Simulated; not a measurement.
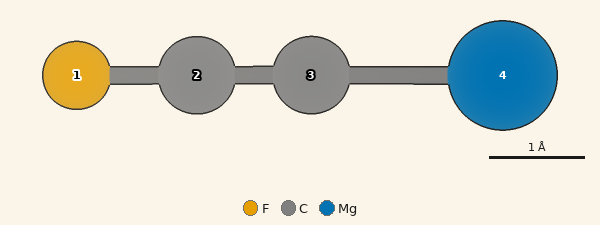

The structure as given in the input (ball-and-stick view, seen on its broad side; atoms are numbered from 1 in the order of the input). Sticks mark near contacts. Bond lengths as drawn: C–C 1.21 Å, C–F 1.28 Å and C–Mg 2.03 Å.

**Single-point calculation, with input and output: C2FMg**

- system: C2FMg, multiplicity 2, SMILES FC#[C][Mg]
- method: UKS wB97M-V/def2-TZVPP

The geometry is a minimum found at another level. The geometry comes from this level: PBE0-D4/def2-TZVP.

Input file:
```yaml
crystal:
  periodic: [false, false, false]
  atoms:
    - {symbol: F, position_ang: [1.626448, -0.322432, 1.241643]}
    - {symbol: C, position_ang: [0.624505, -0.122963, 0.477317]}
    - {symbol: C, position_ang: [-0.329542, 0.066888, -0.250517]}
    - {symbol: Mg, position_ang: [-1.921411, 0.378507, -1.468453]}
basis:
  gaussian: {orbitals: def2-TZVPP}
magnetization: {spin_polarized: true, initial_magnetization: 1}
hamiltonian: {xc: {name: wB97M-V}}
```

Machine: 2 threads of Arm Neoverse N1, 23 GiB of memory available, shared host.

Launched with:
```bash
dft run in.yaml --threads 2 --pin off --events-out ev --progress --plain --max-ram 4352MiB
```

Log:
```
Functional definition: wB97M-V
  name "wB97M-V"
  cite "Mardirossian & Head-Gordon, J. Chem. Phys. 144, 214110 (2016) doi:10.1063/1.4952647"
  cite "Becke, J. Chem. Phys. 107, 8554 (1997) doi:10.1063/1.475007"
  cite "Vydrov & Van Voorhis, J. Chem. Phys. 133, 244103 (2010) doi:10.1063/1.3521275"
  # Of w^i u^j: cxij and so on, Table III.
  parameter omega = 0.3/bohr
  parameter cx = 0.15
  parameter cx01 = 1.007
  parameter cx10 = 0.259
  parameter css00 = 0.443
  parameter css04 = -1.437
  parameter css10 = -4.535
  parameter css20 = -3.390
  parameter css43 = 4.278
  parameter cos00 = 1.000
  parameter cos10 = 1.358
  parameter cos20 = 2.924
  parameter cos21 = -8.812
  parameter cos60 = -1.390
  parameter cos61 = 9.142
  parameter b = 6.0
  parameter c = 0.01
  gx(w, u) = 1 - cx + cx01*u + cx10*w
  gss(w, u) = css00 + css04*u^4 + css10*w + css20*w^2 + css43*w^4*u^3
  gos(w, u) = cos00 + cos10*w + (cos20 + cos21*u)*w^2 + (cos60 + cos61*u)*w^6
  exchange = spin_sum(e_x_unif_sr(omega)*gx(b97_w, b97_u_x)) + cx*exact_x_sr(omega) + exact_x_lr(omega)
  correlation = spin_sum(e_c_pw_mod_same_spin*gss(b97_w, b97_u_same))
      + integral(e_c_pw_mod_opposite_spin*gos(b97_w_opposite, b97_u_opposite)) + vv10(b, c)
804 factors; their error is unknown
180 factors; integrals over basis functions are off by at most 2.6e-5 eV
mean field evaluation 1: about -10227.8606 eV, gradient 3.0e1 eV
mean field evaluation 2: about -10228.5892 eV, gradient 2.7e1 eV
mean field evaluation 4: about -10232.1902 eV, gradient 1.5e0 eV
mean field evaluation 8: about -10232.2215 eV, gradient 1.1e-1 eV
mean field evaluation 16: about -10232.2424 eV, gradient 3.6e-4 eV
mean field -10232.24235075 eV, -376.0279707271 hartree, gradient 8.4e-5 eV, S^2 0.750925; 0 other end points of the search recorded, 0 dependent functions left out
reference -10232.24239067 eV, -376.0279721940 hartree; 17, 16 occupied and 108, 109 virtual orbitals, 804 factors
Total energy: -10232.24239067 eV, -376.0279721940 hartree
```

Key numbers:

| quantity | value |
| --- | --- |
| outcome | converged |
| total energy | −10232.2424 eV |
| ⟨S²⟩ | 0.751 |
| SCF solution under orbital rotations | stable |
| wall time | 14 s (CPU time 26 s) |
| peak memory | 0.39 GiB |
